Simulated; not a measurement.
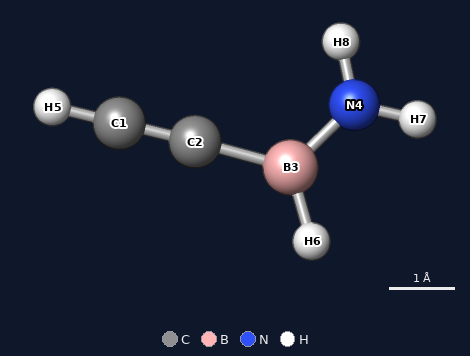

Figure 1. The input geometry (ball-and-stick view, seen on its broad side; atoms are numbered from 1 in the order of the input). Bond lengths as drawn: B–C 1.53 Å, B–H 1.20 Å, B–N 1.39 Å, C–C 1.21 Å, C–H 1.07 Å and H–N 1.00 to 1.01 Å.

# C₂H₄BN: single-point calculation

System: C₂H₄BN.
Method: RKS B3LYP-D4/def2-TZVPP.

The geometry comes from this level: PBE0-D4/def2-TZVP.

**The input**
```yaml
crystal:
  periodic: [false, false, false]
  atoms:
    - {symbol: C, position_ang: [-0.385491, 1.942001, -0.918602]}
    - {symbol: C, position_ang: [-0.051214, 0.985921, -0.262989]}
    - {symbol: B, position_ang: [0.391231, -0.201543, 0.589556]}
    - {symbol: N, position_ang: [-0.016032, -1.488014, 0.265683]}
    - {symbol: H, position_ang: [-0.679473, 2.787666, -1.496125]}
    - {symbol: H, position_ang: [1.092356, -0.037505, 1.544327]}
    - {symbol: H, position_ang: [0.253798, -2.294193, 0.801523]}
    - {symbol: H, position_ang: [-0.605178, -1.694332, -0.523374]}
basis:
  gaussian: {orbitals: def2-TZVPP}
hamiltonian: {xc: {name: B3LYP}, dispersion: d4}
```

Machine: 2 threads of Intel Xeon @ 2.50GHz, 11 GiB of memory available, shared host.

Launch command:
```bash
dft run in.yaml --threads 2 --pin off --events-out ev --progress --plain --max-ram 4352MiB
```

**The program's output**
```
Functional definition: B3LYP
  name "B3LYP"
  cite "Stephens, Devlin, Chabalowski & Frisch, J. Phys. Chem. 98, 11623 (1994) doi:10.1021/j100096a001"
  cite "Becke, Phys. Rev. A 38, 3098 (1988) doi:10.1103/PhysRevA.38.3098"
  cite "Lee, Yang & Parr, Phys. Rev. B 37, 785 (1988) doi:10.1103/PhysRevB.37.785"
  cite "Vosko, Wilk & Nusair, Can. J. Phys. 58, 1200 (1980) doi:10.1139/p80-159"
  parameter a0 = 0.2
  parameter ax = 0.72
  parameter ac = 0.81
  exchange = (1 - a0 - ax)*slater_x + ax*b88_x + a0*exact_x
  correlation = (1 - ac)*vwn_rpa_c + ac*lyp_c
920 factors; their error is unknown
mean field evaluation 1: about -4296.7876 eV, gradient 7.0e1 eV
mean field evaluation 2: about -4287.0243 eV, gradient 9.2e1 eV
mean field evaluation 4: about -4306.8000 eV, gradient 9.6e0 eV
mean field evaluation 8: about -4307.0132 eV, gradient 1.5e-1 eV
mean field evaluation 16: about -4307.0171 eV, gradient 2.2e-5 eV
mean field -4307.01713535 eV, -158.2799603230 hartree, gradient 2.2e-5 eV, S^2 0.000000; 0 other end points of the search recorded, 0 dependent functions left out
reference -4307.01737876 eV, -158.2799692681 hartree; 14, 14 occupied and 166, 166 virtual orbitals, 920 factors
Total energy: -4307.19842859 eV, -158.2866227268 hartree
```

**Summary**

- outcome: converged
- total energy: −4307.1984 eV
- mean-field energy: −4307.0174 eV
- dispersion energy: −0.1810 eV
- SCF solution under orbital rotations: stable
- wall time: 2.9 s (CPU time 5.5 s)
- peak memory: 0.32 GiB
